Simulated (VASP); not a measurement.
# Band structure of Cu₂O

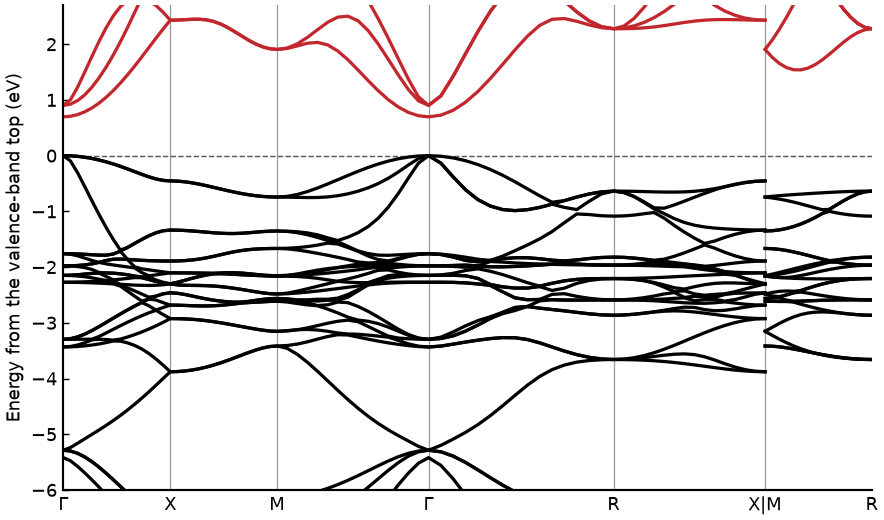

Cuprite (Cu₂O) in the cubic space group Pn3̄m; a = 4.151 Å. These bands were taken from a PBEsol calculation by VASP (6 × 6 × 6 k-points). Zero is the top of the valence band.

Both band edges lie at Γ on this path. The gap is 0.70 eV and direct on this path, to within 0.01 eV. PBEsol as a rule gives too small a gap, so the measured one is probably larger.

Measured cost: 37 s on 4 MPI ranks of Intel Xeon Platinum 8259CL at 2.50GHz (Skylake/Cascade Lake), shared host (VASP, SCF and bands, PBEsol, Cu2O, 6 atoms, k-mesh 6×6×6, cutoff 520 eV).
